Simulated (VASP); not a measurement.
# Shielding tensors and field gradients of BaZnBO3F

Wanted: the shieldings and field gradients at the nuclei of BaZnBO3F. The cell has space group P-6. The start is a cell from a database of measured crystal structures.

Calculated with VASP 6.6.1; LDA; plane waves and PAW (Ba_sv_GW, Zn, F, O, B), in the first sound run; inputs show where later runs differ.

## 1. Starting point

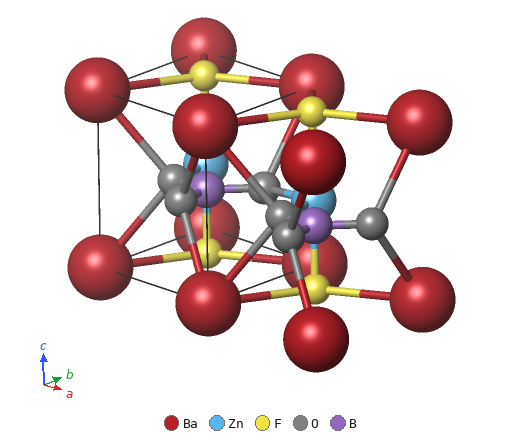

The cell as given, slightly off an axis (barium red, zinc blue, fluorine yellow, oxygen grey, boron purple). 2×1×1 cells are drawn. Some periodic images of atoms are drawn too.

As a file:

```cif
data_structure
_symmetry_space_group_name_H-M 'P-6'
_symmetry_Int_Tables_number 174
_cell_length_a 5.0658
_cell_length_b 5.0658
_cell_length_c 4.2800
_cell_angle_alpha 90.000
_cell_angle_beta 90.000
_cell_angle_gamma 120.000
_cell_volume 95.12
loop_
_atom_site_label
_atom_site_type_symbol
_atom_site_symmetry_multiplicity
_atom_site_Wyckoff_symbol
_atom_site_fract_x
_atom_site_fract_y
_atom_site_fract_z
_atom_site_occupancy
Ba1 Ba 1 a 0.00000 0.00000 0.00000 1
Zn1 Zn 1 d 0.33333 0.66667 0.50000 1
F1 F 1 c 0.33333 0.66667 0.00000 1
O1 O 3 k 0.38620 0.31300 0.50000 1
B1 B 1 f 0.66667 0.33333 0.50000 1
```

## 2. Ground state

A ground-state run shows first whether the cell has a gap, which the response steps need; its size sets how fine their mesh has to be.

INCAR

```
SYSTEM = BaZnBO3F
PREC = Accurate
ENCUT = 520
EDIFF = 1E-07
NELM = 100
ISMEAR = 0
SIGMA = 0.01
LREAL = .FALSE.
ALGO = Normal
GGA = CA
NBANDS = 32
LORBIT = 11
LWAVE = .FALSE.
LCHARG = .FALSE.
KPAR = 4
```

POSCAR

```
BaZnBO3F
1.0
    5.0657900000      0.0000000000      0.0000000000
   -2.5328950000      4.3871028302      0.0000000000
    0.0000000000      0.0000000000      4.2799900000
Ba Zn F O B
1 1 1 3 1
Direct
    0.0000000000      0.0000000000      0.0000000000
    0.3333333333      0.6666666667      0.5000000000
    0.3333333333      0.6666666667      0.0000000000
    0.3862000000      0.3130000000      0.5000000000
    0.9268000000      0.6138000000      0.5000000000
    0.6870000000      0.0732000000      0.5000000000
    0.6666666667      0.3333333333      0.5000000000
```

KPOINTS

```
Automatic mesh
0
Gamma
5 5 5
0 0 0
```

PAW data sets: Ba_sv_GW, Zn, F, O and B (PBE family, release 64).

Command:

```console
$ mpirun -np 4 vasp_std
```

The log of the run:

```text
[banner, memory and clock lines left out]
running    4 mpi-ranks, on    1 nodes
 distrk:  each k-point on    1 cores,    4 groups
 distr:  one band on    1 cores,    1 groups

 POSCAR found type information on POSCAR BaZnF O B
 POSCAR found :  5 types and       7 ions
|                                                                             |
|               ----> ADVICE to this user running VASP <----                  |
|                                                                             |
|     You enforced a specific xc type in the INCAR file but a different       |
|     [... a line on the potential file left out ...]
|     I HOPE YOU KNOW WHAT YOU ARE DOING!                                     |
|                                                                             |

 LDA part: xc-table for (Slater(with rela. corr.)+CA(PZ))
 , standard interpolation
 POSCAR, INCAR and KPOINTS ok, starting setup
 FFT: planning ... GRIDC
 FFT: planning ... GRID_SOFT
 FFT: planning ... GRID
 WAVECAR not read
 entering main loop
       N       E                     dE             d eps       ncg     rms          rms(c)
DAV:   1     0.651304168256E+03    0.65130E+03   -0.22919E+04   960   0.176E+03
DAV:   2     0.458777807447E+02   -0.60543E+03   -0.58916E+03  1200   0.525E+02
DAV:   3    -0.529516255929E+02   -0.98829E+02   -0.96688E+02  1520   0.226E+02
DAV:   4    -0.567383322969E+02   -0.37867E+01   -0.37590E+01  1456   0.509E+01
DAV:   5    -0.568272152881E+02   -0.88883E-01   -0.88757E-01  1264   0.686E+00    0.149E+01
DAV:   6    -0.508920748718E+02    0.59351E+01   -0.17965E+01  1480   0.614E+01    0.749E+00
DAV:   7    -0.510799386738E+02   -0.18786E+00   -0.57441E+00  1192   0.160E+01    0.525E+00
DAV:   8    -0.510010378742E+02    0.78901E-01   -0.10907E+00  1528   0.135E+01    0.169E+00
DAV:   9    -0.509482942443E+02    0.52744E-01   -0.25773E-01  1600   0.108E+01    0.366E-01
DAV:  10    -0.509523919474E+02   -0.40977E-02   -0.52863E-02  1344   0.193E+00    0.345E-01
DAV:  11    -0.509514390210E+02    0.95293E-03   -0.65844E-03  1576   0.833E-01    0.171E-01
DAV:  12    -0.509515262308E+02   -0.87210E-04   -0.23913E-03  1304   0.413E-01    0.924E-02
DAV:  13    -0.509514547914E+02    0.71439E-04   -0.60941E-04  1584   0.442E-01    0.196E-02
DAV:  14    -0.509514651640E+02   -0.10373E-04   -0.58565E-05  1224   0.870E-02    0.111E-02
DAV:  15    -0.509514655267E+02   -0.36268E-06   -0.12188E-05  1560   0.507E-02    0.410E-03
DAV:  16    -0.509514655819E+02   -0.55235E-07   -0.24505E-06  1392   0.399E-02    0.230E-03
DAV:  17    -0.509514655447E+02    0.37166E-07   -0.82187E-07  1320   0.227E-02
   1 F= -.50951466E+02 E0= -.50951466E+02  d E =-.468367E-24
```

Run time: 31 s. Hardware: 4 MPI ranks of AMD EPYC 7R43, shared host; peak memory 0.79 GiB.

The logs omit lines about the potential files and the build; timing stands in the text.

Parts of OUTCAR (step 2):

```text
ion  position               nearest neighbor table
   1  0.000  0.000  0.000-
   2  0.333  0.667  0.500-   5 1.94   6 1.94   4 1.94   3 2.14   3 2.14
   3  0.333  0.667  0.000-   2 2.14   2 2.14
   4  0.386  0.313  0.500-   7 1.37   2 1.94
   5  0.927  0.614  0.500-   7 1.37   2 1.94
   6  0.687  0.073  0.500-   7 1.37   2 1.94
   7  0.667  0.333  0.500-   6 1.37   5 1.37   4 1.37

  LATTYP: Found a hexagonal cell.
 ALAT       =     5.0657900000
 C/A-ratio  =     0.8448810551

 Subroutine GETGRP returns: Found  6 space group operations
 (whereof  6 operations were pure point group operations)

The static configuration has the point symmetry C_3h.

 Found     15 irreducible k-points:

   k-points           NKPTS =     15   k-points in BZ     NKDIM =     15   number of bands    NBANDS=     32

   dimension x,y,z NGX =    40 NGY =   40 NGZ =   32
   dimension x,y,z NGXF=    80 NGYF=   80 NGZF=   64

   ENCUT  =  520.0 eV  38.22 Ry    6.18 a.u.   9.42  9.42  7.96*2*pi/ulx,y,z

   NELECT =      50.0000    total number of electrons

 k-points in reciprocal lattice and weights: Automatic mesh
   0.00000000  0.00000000  0.00000000       0.008
   0.20000000  0.00000000  0.00000000       0.048
   0.40000000  0.00000000  0.00000000       0.048
   0.20000000  0.20000000  0.00000000       0.048
   0.40000000  0.20000000  0.00000000       0.048
   0.00000000  0.00000000  0.20000000       0.016
   0.20000000  0.00000000  0.20000000       0.096
   0.40000000  0.00000000  0.20000000       0.096
   0.20000000  0.20000000  0.20000000       0.096
[...]
0.20000000  0.20000000  0.40000000       0.096
   0.40000000  0.20000000  0.40000000       0.096

 average (electrostatic) potential at core
       1 -81.7818       2 -34.1480       3 -75.7572       4 -71.5072       5 -71.5072
       6 -71.5072       7 -29.3233

 E-fermi :   1.7494

 k-point     1 :       0.0000    0.0000    0.0000
  band No.  band energies     occupation
    ...
     21       0.1188      2.00000
     22       0.4611      2.00000
     23       0.4611      2.00000
     24       1.1505      2.00000
     25       1.1505      2.00000
     26       5.3085      0.00000
     27       7.6995      0.00000
     28       8.5493      0.00000
     29       8.5493      0.00000
     30       9.5281      0.00000
    ...

 k-point     2 :       0.2000    0.0000    0.0000
  band No.  band energies     occupation
    ...
     21       0.2437      2.00000
     22       0.4474      2.00000
     23       0.6458      2.00000
     24       0.7572      2.00000
     25       1.1381      2.00000
     26       5.8578      0.00000
     27       7.8368      0.00000
     28       8.3207      0.00000
     29       8.7170      0.00000
     30       8.9128      0.00000
    ...

 k-point     3 :       0.4000    0.0000    0.0000
  band No.  band energies     occupation
    ...
     21      -0.2027      2.00000
     22       0.3603      2.00000
     23       0.4264      2.00000
     24       0.9020      2.00000
     25       1.4951      2.00000
     26       6.6022      0.00000
     27       7.6919      0.00000
     28       8.5959      0.00000
     29       8.7160      0.00000
     30       9.0828      0.00000
    ...

  Total       -2.0280308     -2.0280308     -2.5313790     -0.0000000      0.0000000      0.0000000
  in kB      -34.1599621    -34.1599621    -42.6383117     -0.0000007      0.0000000      0.0000000
  external PRESSURE =     -36.9860786 kB  Pullay stress =       0.0000000 kB

  energy-cutoff  :      520.00
  volume of cell :       95.12
      direct lattice vectors                 reciprocal lattice vectors
     5.065790000  0.000000000  0.000000000     0.197402577  0.113970431  0.000000000
    -2.532895000  4.387102830  0.000000000     0.000000000  0.227940862  0.000000000
     0.000000000  0.000000000  4.279990000     0.000000000  0.000000000  0.233645406

 POSITION                                       TOTAL-FORCE (eV/Angst)
 -----------------------------------------------------------------------------------
      0.00000      0.00000      0.00000         0.000000      0.000000      0.000000
     -0.00000      2.92474      2.13999         0.000000      0.000000      0.000000
     -0.00000      2.92474      0.00000         0.000000      0.000000      0.000000
      1.16361      1.37316      2.13999        -0.382276     -0.054401     -0.000000
      3.14028      2.69280      2.13999         0.144025      0.358261      0.000000
      3.29479      0.32114      2.13999         0.238251     -0.303860      0.000000
      2.53290      1.46237      2.13999         0.000000     -0.000000      0.000000
 -----------------------------------------------------------------------------------
    total drift:                                0.000001      0.000002     -0.000001

  FREE ENERGIE OF THE ION-ELECTRON SYSTEM (eV)
  ---------------------------------------------------
  free  energy   TOTEN  =       -50.9514655447 eV

  energy  without entropy=      -50.9514655447  energy(sigma->0) =      -50.95146554

 total charge
# of ion       s       p       d       f       tot
--------------------------------------------------
    1        1.880   4.517   0.083   0.017   6.497
    2        0.453   0.493   9.921   0.000  10.867
    3        1.728   4.319   0.000   0.000   6.048
    4        1.539   3.566   0.000   0.000   5.106
    5        1.539   3.566   0.000   0.000   5.106
    6        1.539   3.566   0.000   0.000   5.106
    7        0.734   1.478   0.000   0.000   2.212
--------------------------------------------------
tot          9.414  21.506  10.004   0.017  40.941

[... 3 further parts left out ...]
```

The gap is read on the k-mesh alone, so it is an upper bound where the band edges lie off the mesh. The PAW data sets were made with PBE, though LDA sets exist; this is a small mismatch.

A gap read on the k-mesh alone can miss the band edges.

Numbers from this step:

| Item | Value |
| --- | --- |
| free energy (TOTEN) | -50.9515 eV |
| Fermi energy | 1.749 eV |
| pressure | -3.699 GPa |
| gap on the k-mesh | 3.628 eV |
| least direct gap on the k-mesh | 4.158 eV |

The cell has a gap of 3.63 eV on this mesh and a pressure of -3.7 GPa, which holds the misfit of the given cell and coordinates with this functional, and any error of cutoff, mesh and data sets. Spin-orbit coupling is left out, which can shift or reorder these edges. Forces of up to 0.39 eV/Å remain in these settings, with PBE data sets under LDA.

(Part 1 of 3 ends here.)

[Lines on the potential files, build, host, timing and source positions are cut from VASP's logs without a mark.]

[Logs are printed without paths, hosts, clocks, repeated set-up lines and the standing remarks that a program may print on its own settings, such as how far it seeks lower states.]

[Hosts, paths, dates, database ids (printed as entryN), source tags and the programs' standing remarks are cut or masked in the printed files.]
